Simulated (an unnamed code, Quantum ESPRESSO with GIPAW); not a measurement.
**B2O3: NMR parameters from first principles**

The task is to compute the NMR parameters of B2O3 site by site.

Method: DFT, PBEsol, plane-wave PAW (pslibrary 1.0.0 recipes), scalar-relativistic, GIPAW; a patched development version of the program, in Quantum ESPRESSO with GIPAW 8.0dev (patched build).

**1. Starting point**

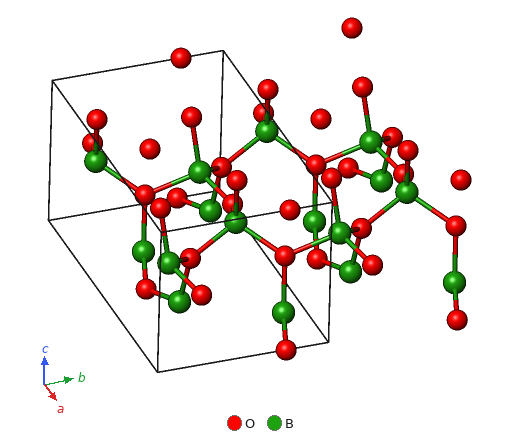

The cell as given, slightly off an axis (oxygen red, boron green). 1×2×1 cells are drawn. This picture shows the conventional cell, with its axes. Bonds to atoms that aren't drawn are left out. Some periodic images of atoms are drawn too.

The cell is an entry of the Crystallography Open Database; it need not be the form that is stable at ambient conditions.

This structure had its atoms relaxed beforehand (DFT, PBEsol, plane-wave PAW, default files (PAW set soft_2), scalar-relativistic, the unnamed code), starting from the database entry, since shieldings follow bond lengths closely.

**2. Self-consistent run**

GIPAW is a response on top of the ground state, so the wavefunctions come first. Their errors pass straight into the induced current, hence the tight threshold. No empty states are asked for: the response is solved without them. The mesh has a spacing of 0.40 Å⁻¹ at most. The PAW files were made with ld1.x from the pslibrary 1.0.0 recipes, with GIPAW reconstruction switched on.

scf.in

```
&control
  calculation = 'scf'
  prefix = 'x'
  outdir = './tmp/'
  pseudo_dir = './'
/
&system
  ibrav = 0
  nat = 10
  ntyp = 2
  ecutwfc = 55
  ecutrho = 330
  nbnd = 24
/
&electrons
  conv_thr = 1.0d-10
  mixing_beta = 0.7
  electron_maxstep = 100
/
ATOMIC_SPECIES
  O 15.999 O.pbesol-n-kjpaw_psl.1.0.0-gipaw.UPF
  B 10.810 B.pbesol-n-kjpaw_psl.1.0.0-gipaw.UPF
CELL_PARAMETERS angstrom
  3.90150000 -2.30650000 0.00000000
  3.90150000 2.30650000 0.00000000
  0.00000000 0.00000000 4.12900000
ATOMIC_POSITIONS crystal
  O 0.07778632 0.33922986 0.58073265
  O 0.92221368 0.66077014 0.08073265
  O 0.33922986 0.07778632 0.08073265
  O 0.66077014 0.92221368 0.58073265
  O 0.75281490 0.24718510 0.00146359
  O 0.24718510 0.75281490 0.50146359
  B 0.99434571 0.67558695 0.43223555
  B 0.00565429 0.32441305 0.93223555
  B 0.67558695 0.99434571 0.93223555
  B 0.32441305 0.00565429 0.43223555
K_POINTS automatic
  4 4 4 0 0 0
```

Started as:

```
$ mpirun -np 4 pw.x -nk 4 -in scf.in > scf.out
```

What it wrote:

```text
using ibrav=0 with symmetry is DISCOURAGED, use correct ibrav instead

     bravais-lattice index     =            0
     lattice parameter (alat)  =       8.5648  a.u.
     unit-cell volume          =     501.4834 (a.u.)^3
     number of atoms/cell      =           10
     number of atomic types    =            2
     number of electrons       =        48.00
     number of Kohn-Sham states=           24
     kinetic-energy cutoff     =      55.0000  Ry
     charge density cutoff     =     330.0000  Ry
     scf convergence threshold =      1.0E-10
     mixing beta               =       0.7000
     number of iterations used =            8  plain     mixing
     Exchange-correlation= SLA-PW-PSX-PSC
                           (   1   4  10   8   0   0   0)
[...]
O                 6.00    15.99900     O ( 1.00)
     B                 3.00    10.81000     B ( 1.00)

      4 Sym. Ops. (no inversion) found ( 2 have fractional translation)
[...]
number of k points=    21
[...]
Dense  grid:    50823 G-vectors     FFT dimensions: (  50,  50,  48)

     Smooth grid:    27655 G-vectors     FFT dimensions: (  45,  45,  40)

     Check: negative core charge=   -0.000005

     Initial potential from superposition of free atoms

     starting charge      47.9989, renormalised to      48.0000
     Starting wfcs are   40 randomized atomic wfcs

     Self-consistent Calculation

     iteration #  1     ecut=    55.00 Ry     beta= 0.70
     Davidson diagonalization with overlap
     ethr =  1.00E-02,  avg # of iterations =  2.0

     total energy              =    -291.82069725 Ry
     estimated scf accuracy    <       1.47595805 Ry

     iteration #  2     ecut=    55.00 Ry     beta= 0.70
     Davidson diagonalization with overlap
     ethr =  3.07E-03,  avg # of iterations =  5.1

     total energy              =    -292.55966921 Ry
     estimated scf accuracy    <       0.41885225 Ry

     iteration #  3     ecut=    55.00 Ry     beta= 0.70
     Davidson diagonalization with overlap
     ethr =  8.73E-04,  avg # of iterations =  3.4

     total energy              =    -292.64850261 Ry
     estimated scf accuracy    <       0.09770279 Ry

[...]
total energy              =    -292.71593161 Ry
[...]
iteration # 31     ecut=    55.00 Ry     beta= 0.70
     Davidson diagonalization with overlap
     ethr =  6.67E-11,  avg # of iterations =  3.1

     total energy              =    -292.71593161 Ry
     estimated scf accuracy    <          7.5E-09 Ry

     iteration # 32     ecut=    55.00 Ry     beta= 0.70
     Davidson diagonalization with overlap
     ethr =  1.56E-11,  avg # of iterations =  6.0

     End of self-consistent calculation
     [one-electron energies left out]

!    total energy              =    -292.71593162 Ry
     total all-electron energy =     -1098.903803 Ry
     estimated scf accuracy    <          6.9E-11 Ry

     The total energy is the sum of the following terms:
     one-electron contribution =     -59.55488930 Ry
     hartree contribution      =      60.92363279 Ry
     xc contribution           =     -56.67178060 Ry
     ewald contribution        =    -162.46608841 Ry
     one-center paw contrib.   =     -74.94680611 Ry

     convergence has been achieved in  32 iterations
[...]
JOB DONE.
```

Hardware: 4 MPI ranks of Arm Neoverse V1, shared host.

It converged in 32 cycles to an estimated accuracy of 7e-11 Ry, on 21 irreducible k-points.

**3. Magnetic response**

A uniform field breaks periodicity, so gipaw.x applies it as a wave of small q and takes the limit. It solves for the first-order states, builds the induced current and gets the field at each nucleus by Biot–Savart; the PAW spheres add what the smooth waves miss near the nuclei. pawproj makes the reconstruction use the PAW data sets' own projectors.

nmr.in

```
&inputgipaw
  job = 'nmr'
  prefix = 'x'
  tmp_dir = './tmp/'
  restart_mode = 'from_scratch'
  verbosity = 'low'
  q_gipaw = 0.01
  spline_ps = .true.
  conv_threshold = 1.0d-14
  use_nmr_macroscopic_shape = .false.
  pawproj(1) = .true.
  pawproj(2) = .true.
/
```

Started as:

```
$ mpirun -np 4 gipaw.x -in nmr.in > nmr.out
```

What it wrote:

```text
[banner, memory and clock lines left out]
[a note of our patched build left out]

     Parallelizing q-star over 1 images

     IMPORTANT: XC functional enforced from input :
     Exchange-correlation= PBESOL
                           (   1   4  10   8   0   0   0)
     Any further DFT definition will be discarded
     Please, verify this is what you really want

     Check: negative core charge=   -0.000005
[...]
alpha_pv=     44.0820 eV

     spline_ps is .false., expect some extrapolation errors

     q-space interpolation up to    66.00 Rydberg

     GIPAW job: nmr
     NMR macroscopic correction: no
[...]
Computing the magnetic susceptibility     isolve=0    ethr=  0.1000E-13
     Starting from scratch
     k-point #    1 of    21      pool #  1
[...]
End of magnetic susceptibility calculation

     f-sum rule (1st term):
           -44.8232         -0.0000          0.0000
            -0.0000        -44.8235          0.0000
             0.0000          0.0000        -44.8370

     f-sum rule (2nd term):
            -0.9744         -0.0000          0.0000
            -0.0000         -0.9748          0.0000
             0.0000          0.0000         -0.9614

     f-sum rule (should be   -45.7948):
           -45.7976         -0.0000          0.0000
            -0.0000        -45.7983          0.0000
             0.0000          0.0000        -45.7984

[... susceptibilities left out ...]
     Contributions to the NMR chemical shifts: -------------------------------

     Macroscopic shape contribution in ppm:                    0.00
             0.0000          0.0000          0.0000
             0.0000          0.0000          0.0000
             0.0000          0.0000          0.0000

     Core contribution in ppm:

     Atom  1  O   pos: (  0.358977  0.133050  0.529058)  core sigma:         270.50
     Atom  2  O   pos: (  1.362669 -0.133050  0.073549)  core sigma:         270.50
     Atom  3  O   pos: (  0.358977 -0.133050  0.073549)  core sigma:         270.50
     Atom  4  O   pos: (  1.362669  0.133050  0.529058)  core sigma:         270.50
     Atom  5  O   pos: (  0.860823 -0.257317  0.001333)  core sigma:         270.50
     Atom  6  O   pos: (  0.860823  0.257317  0.456843)  core sigma:         270.50
     Atom  7  B   pos: (  1.437517 -0.162218  0.393775)  core sigma:         164.77
     Atom  8  B   pos: (  0.284130  0.162218  0.849284)  core sigma:         164.77
     Atom  9  B   pos: (  1.437517  0.162218  0.849284)  core sigma:         164.77
     Atom 10  B   pos: (  0.284130 -0.162218  0.393775)  core sigma:         164.77

     Bare contribution in ppm:

     Atom  1  O   pos: (  0.358977  0.133050  0.529058)  bare sigma:          49.84
[...]
Atom  2  O   pos: (  1.362669 -0.133050  0.073549)  bare sigma:          49.84
[...]
Atom  3  O   pos: (  0.358977 -0.133050  0.073549)  bare sigma:          49.84
[...]
Atom  4  O   pos: (  1.362669  0.133050  0.529058)  bare sigma:          49.84
[...]
Atom  5  O   pos: (  0.860823 -0.257317  0.001333)  bare sigma:          48.96
[...]
Atom  6  O   pos: (  0.860823  0.257317  0.456843)  bare sigma:          48.96
[...]
Atom  7  B   pos: (  1.437517 -0.162218  0.393775)  bare sigma:         -47.99
[...]
Atom  8  B   pos: (  0.284130  0.162218  0.849284)  bare sigma:         -47.99
[...]
Atom  9  B   pos: (  1.437517  0.162218  0.849284)  bare sigma:         -47.99
[...]
Atom 10  B   pos: (  0.284130 -0.162218  0.393775)  bare sigma:         -47.99
[...]
Diamagnetic contribution in ppm:

     Atom  1  O   pos: (  0.358977  0.133050  0.529058)  dia sigma:          18.62
[...]
Atom  2  O   pos: (  1.362669 -0.133050  0.073549)  dia sigma:          18.62
[...]
Atom  3  O   pos: (  0.358977 -0.133050  0.073549)  dia sigma:          18.62
[...]
Atom  4  O   pos: (  1.362669  0.133050  0.529058)  dia sigma:          18.62
[...]
Atom  5  O   pos: (  0.860823 -0.257317  0.001333)  dia sigma:          18.69
[...]
Atom  6  O   pos: (  0.860823  0.257317  0.456843)  dia sigma:          18.69
[...]
Atom  7  B   pos: (  1.437517 -0.162218  0.393775)  dia sigma:           2.95
[...]
Atom  8  B   pos: (  0.284130  0.162218  0.849284)  dia sigma:           2.95
[...]
Atom  9  B   pos: (  1.437517  0.162218  0.849284)  dia sigma:           2.95
[...]
Atom 10  B   pos: (  0.284130 -0.162218  0.393775)  dia sigma:           2.95
[...]
Paramagnetic contribution in ppm:

     Atom  1  O   pos: (  0.358977  0.133050  0.529058)  para sigma:          50.52
[...]
Atom  2  O   pos: (  1.362669 -0.133050  0.073549)  para sigma:          50.52
[...]
Atom  3  O   pos: (  0.358977 -0.133050  0.073549)  para sigma:          50.52
[...]
Atom  4  O   pos: (  1.362669  0.133050  0.529058)  para sigma:          50.52
[...]
Atom  5  O   pos: (  0.860823 -0.257317  0.001333)  para sigma:          44.97
[...]
Atom  6  O   pos: (  0.860823  0.257317  0.456843)  para sigma:          44.97
[...]
Atom  7  B   pos: (  1.437517 -0.162218  0.393775)  para sigma:         -30.33
[...]
Atom  8  B   pos: (  0.284130  0.162218  0.849284)  para sigma:         -30.33
[...]
Atom  9  B   pos: (  1.437517  0.162218  0.849284)  para sigma:         -30.33
[...]
Atom 10  B   pos: (  0.284130 -0.162218  0.393775)  para sigma:         -30.33
[...]
Paramagnetic US occ-occ contribution in ppm:

     Atom  1  O   pos: (  0.358977  0.133050  0.529058)  para_oo sigma:          -0.35
[...]
Atom  2  O   pos: (  1.362669 -0.133050  0.073549)  para_oo sigma:          -0.35
[...]
Atom  3  O   pos: (  0.358977 -0.133050  0.073549)  para_oo sigma:          -0.35
[...]
Atom  4  O   pos: (  1.362669  0.133050  0.529058)  para_oo sigma:          -0.35
[...]
Atom  5  O   pos: (  0.860823 -0.257317  0.001333)  para_oo sigma:          -0.35
[...]
Atom  6  O   pos: (  0.860823  0.257317  0.456843)  para_oo sigma:          -0.35
[...]
Atom  7  B   pos: (  1.437517 -0.162218  0.393775)  para_oo sigma:          -0.14
[...]
Atom  8  B   pos: (  0.284130  0.162218  0.849284)  para_oo sigma:          -0.14
[...]
Atom  9  B   pos: (  1.437517  0.162218  0.849284)  para_oo sigma:          -0.14
[...]
Atom 10  B   pos: (  0.284130 -0.162218  0.393775)  para_oo sigma:          -0.14
[...]
Paramagnetic US L_R Q_R contribution in ppm:

     Atom  1  O   pos: (  0.358977  0.133050  0.529058)  para_lq sigma:        -199.60
[...]
Atom  2  O   pos: (  1.362669 -0.133050  0.073549)  para_lq sigma:        -199.60
[...]
Atom  3  O   pos: (  0.358977 -0.133050  0.073549)  para_lq sigma:        -199.60
[...]
Atom  4  O   pos: (  1.362669  0.133050  0.529058)  para_lq sigma:        -199.60
[...]
Atom  5  O   pos: (  0.860823 -0.257317  0.001333)  para_lq sigma:        -199.11
[...]
Atom  6  O   pos: (  0.860823  0.257317  0.456843)  para_lq sigma:        -199.11
[...]
Atom  7  B   pos: (  1.437517 -0.162218  0.393775)  para_lq sigma:          -3.38
[...]
Atom  8  B   pos: (  0.284130  0.162218  0.849284)  para_lq sigma:          -3.38
[...]
Atom  9  B   pos: (  1.437517  0.162218  0.849284)  para_lq sigma:          -3.38
[...]
Atom 10  B   pos: (  0.284130 -0.162218  0.393775)  para_lq sigma:          -3.38
[...]
Total NMR chemical shifts in ppm: ---------------------------------------
     (adopting the Simpson convention for anisotropy and asymmetry)-----------

     Atom  1  O   pos: (  0.358977  0.133050  0.529058)  Total sigma:         189.53
           191.6878         11.6763          4.5174
             9.4209        191.8166          2.2214
            -4.5717          1.1855        185.0972

     O       1    anisotropy:     19.27    eta:    0.3520
[...]
Atom  2  O   pos: (  1.362669 -0.133050  0.073549)  Total sigma:         189.53
[... its tensor is left out ...]
     Atom  3  O   pos: (  0.358977 -0.133050  0.073549)  Total sigma:         189.53
[... its tensor is left out ...]
     Atom  4  O   pos: (  1.362669  0.133050  0.529058)  Total sigma:         189.53
[... its tensor is left out ...]
     Atom  5  O   pos: (  0.860823 -0.257317  0.001333)  Total sigma:         183.67
           164.6530         -0.0000         -0.0000
             0.0000        193.3853        -10.2497
             0.0000         -1.3199        192.9834

     O       5    anisotropy:    -28.53    eta:    0.6086
[...]
Atom  6  O   pos: (  0.860823  0.257317  0.456843)  Total sigma:         183.67
[... its tensor is left out ...]
     Atom  7  B   pos: (  1.437517 -0.162218  0.393775)  Total sigma:          85.89
            99.2951         -8.6721          4.5372
            -2.3082         78.6232         -2.2067
             1.5591         -1.5144         79.7437

     B       7    anisotropy:     22.98    eta:    0.1875
[...]
Atom  8  B   pos: (  0.284130  0.162218  0.849284)  Total sigma:          85.89
[... its tensor is left out ...]
     Atom  9  B   pos: (  1.437517  0.162218  0.849284)  Total sigma:          85.89
[... its tensor is left out ...]
     Atom 10  B   pos: (  0.284130 -0.162218  0.393775)  Total sigma:          85.89
[... its tensor is left out ...]
```

Hardware: 4 MPI ranks.

The f-sum rule is met to 0.0036 of 45.8 (0.008 %). Converged shieldings require that this miss be small, but a small miss does not prove them.

From the symmetric part of each tensor, with principal values σ11 ≤ σ22 ≤ σ33: σ_iso is their mean, the span is σ33 − σ11 and the skew 3(σ_iso − σ22)/span. (gipaw.x prints an anisotropy in another convention.)

```
site  atom no.  atoms in cell  σ_iso (ppm)  span (ppm)   skew
O(1)         1              4        189.5        21.5   0.58
O(2)         5              2        183.7        34.3  -0.33
   B         7              4         85.9        24.4   0.76
```

The macroscopic shape term is switched off. For a spherical sample the valence susceptibility of this run would add about 10 ppm to every site, a rough estimate, since the susceptibility converges slowly and lacks part of the PAW terms. Differences within the crystal don't depend on it, but shieldings of different compounds can't be compared to better than a few ppm without it.

In this run the largest span is that of O(2) (site symmetry m), with principal values 164.7, 187.4 and 199.0 ppm.

**4. Quadrupolar couplings**

11B and 17O have a quadrupole moment, which couples to the field gradient and broadens the lines. The gradient is a property of the ground-state density and needs no response; it is taken from a second code that counts the whole PAW charge. C_Q = eQV_zz/h, with Q = 0.04059 barn for 11B, -0.02558 barn for 17O.

This step: DFT, PBEsol, plane-wave PAW, default files (PAW set soft_2), scalar-relativistic, field gradients (unnamed code), on the same atoms.

input.yaml

```yaml
crystal:
  lattice:
    - [3.9015, -2.3065, 0.0]
    - [3.9015, 2.3065, 0.0]
    - [0.0, 0.0, 4.129]
  atoms:
    - { symbol: O, position: [0.077786316, 0.3392298582, 0.5807326521] }
    - { symbol: O, position: [0.922213684, 0.6607701418, 0.0807326521] }
    - { symbol: O, position: [0.3392298582, 0.077786316, 0.0807326521] }
    - { symbol: O, position: [0.6607701418, 0.922213684, 0.5807326521] }
    - { symbol: O, position: [0.7528149, 0.2471851, 0.0014635944] }
    - { symbol: O, position: [0.2471851, 0.7528149, 0.5014635944] }
    - { symbol: B, position: [0.9943457128, 0.6755869502, 0.4322355506] }
    - { symbol: B, position: [0.0056542872, 0.3244130498, 0.9322355506] }
    - { symbol: B, position: [0.6755869502, 0.9943457128, 0.9322355506] }
    - { symbol: B, position: [0.3244130498, 0.0056542872, 0.4322355506] }
kpoints:
  mp_grid: { grid: [4, 4, 4] }
scf:
  occupations: { method: fixed }
hamiltonian:
  xc: pbesol
output:
  forces: false
  stress: false
  efg: { quadrupole_moments_barn: { O: -0.02558, B: 0.04059 } }
  write_density: true
  write_potential: true
  elf: true
  volumetric_format: npy
```

Started as:

```
$ dft run input.yaml --threads 4 --pin off --max-ram 8192MiB --backend cpu --events-out ev --progress --plain --runs-dir out
```

What it wrote:

```text
[... set-up, SCF cycles and energies left out ...]
--- PAW observables at the nuclei: V_zz in 10²¹ V/m², potentials from the cell's mean, atoms counted from 1 ---
  atom   1  O  V_zz =   -13.495414   η = 0.0450   by run symmetry: allowed   C_q = +8.3472 MHz
  atom   2  O  V_zz =   -13.495414   η = 0.0450   by run symmetry: allowed   C_q = +8.3472 MHz
  atom   3  O  V_zz =   -13.495414   η = 0.0450   by run symmetry: allowed   C_q = +8.3472 MHz
  atom   4  O  V_zz =   -13.495414   η = 0.0450   by run symmetry: allowed   C_q = +8.3472 MHz
  atom   5  O  V_zz =   +11.381852   η = 0.1959   by run symmetry: allowed   C_q = -7.0399 MHz
  atom   6  O  V_zz =   +11.381852   η = 0.1959   by run symmetry: allowed   C_q = -7.0399 MHz
  atom   7  B  V_zz =    -1.003890   η = 0.1988   by run symmetry: allowed   C_q = -0.9853 MHz
  atom   8  B  V_zz =    -1.003890   η = 0.1988   by run symmetry: allowed   C_q = -0.9853 MHz
  atom   9  B  V_zz =    -1.003890   η = 0.1988   by run symmetry: allowed   C_q = -0.9853 MHz
  atom  10  B  V_zz =    -1.003890   η = 0.1988   by run symmetry: allowed   C_q = -0.9853 MHz
--- Band table (eV; the first three rows and the last of 21) ---
  k-point 0: bands = ["-16.1727", "-13.1807", "-13.0622", "-12.8401", "-11.9144", "-11.7959", "-4.1016", "-3.6818", "-3.5077", "-2.0359", "-1.5190", "-0.9012", "0.1815", "0.2263", "1.0599", "1.8231", "4.0577", "4.0839", "4.4192", "4.4286", "4.4705", "5.2617", "5.5623", "5.6172", "14.3949", "14.9380", "15.4891", "16.2631", "16.5706", "17.7918", "18.1842", "18.5600", "19.0433", "19.2225"]
  k-point 1: bands = ["-15.8630", "-13.8481", "-12.9966", "-12.8368", "-11.8188", "-11.7798", "-4.1307", "-4.1159", "-3.0442", "-1.8585", "-1.2920", "-0.5614", "0.4272", "0.5467", "0.9355", "1.3635", "3.4901", "3.9832", "4.1846", "4.3599", "4.8584", "5.0444", "5.6053", "5.7742", "15.3482", "15.4576", "15.6118", "15.7269", "16.5832", "17.4961", "17.5588", "18.2894", "18.6393", "19.1534"]
  k-point 2: bands = ["-14.9981", "-14.9981", "-12.8814", "-12.8814", "-11.7656", "-11.7656", "-4.5275", "-4.5275", "-1.2218", "-1.2218", "-1.0878", "-1.0878", "0.0235", "0.0235", "1.3151", "1.3151", "3.1625", "3.1625", "4.3249", "4.3249", "5.0754", "5.0754", "5.8515", "5.8515", "14.7872", "14.7872", "16.4221", "16.4221", "16.9961", "16.9961", "18.2151", "18.2151", "18.6167", "18.6167"]
  k-point 20: bands = ["-14.6039", "-14.6039", "-13.1454", "-13.1454", "-12.2848", "-12.2848", "-3.6552", "-3.6552", "-1.5581", "-1.5581", "0.0476", "0.0476", "0.0713", "0.0713", "0.8096", "0.8096", "2.7835", "2.7835", "4.3041", "4.3041", "4.5861", "4.5861", "5.3635", "5.3635", "15.2387", "15.2387", "15.3750", "15.3750", "17.8466", "17.8466", "17.9035", "17.9035", "19.3963", "19.3963"]

[the lines on potentials at the nuclei are left out]
```

It took 1.7 s on 4 threads; peak memory 0.48 GiB.

gipaw.x (job efg) gives them too; on PAW files it lacks the augmentation charge of neighbouring atoms. V_zz in 10²¹ V/m²:

```
site  unnamed  gipaw.x  η_Q, first  η_Q, second
O(1)  -13.495  -13.454        0.05         0.04
O(2)   11.382   11.100        0.20         0.20
   B   -1.004   -1.091        0.20         0.18
```

Gradients over 0.05 agree within 9 %.

Among nuclei of half-integer spin the second-order effect is largest for 17O on O(1) (spin 5/2, C_Q 8.35 MHz): at 9.4 T it moves the centre of gravity of the MAS line by -142 ppm from δ_iso, and by a quarter of that at twice the field, by δ_Q = −(3/40)(C_Q/ν0)²(1 + η²/3)[I(I+1) − 3/4]/[I²(2I−1)²] × 10⁶ ppm with ν0 = 54.3 MHz.

[end of part 1 of 2]

[Banner, clock, file and message-heading lines were taken out of the pw.x and gipaw.x logs.]

[Logs are printed without paths, hosts, clocks, repeated set-up lines and the standing remarks that a program may print on its own settings, such as how far it seeks lower states.]

[Hosts, paths, dates, database ids (printed as entryN), source tags and the programs' standing remarks are cut or masked in the printed files.]

[Where no reference line passes its bar on scatter, no shift is given, so a measured shift of this compound may stand uncompared.]
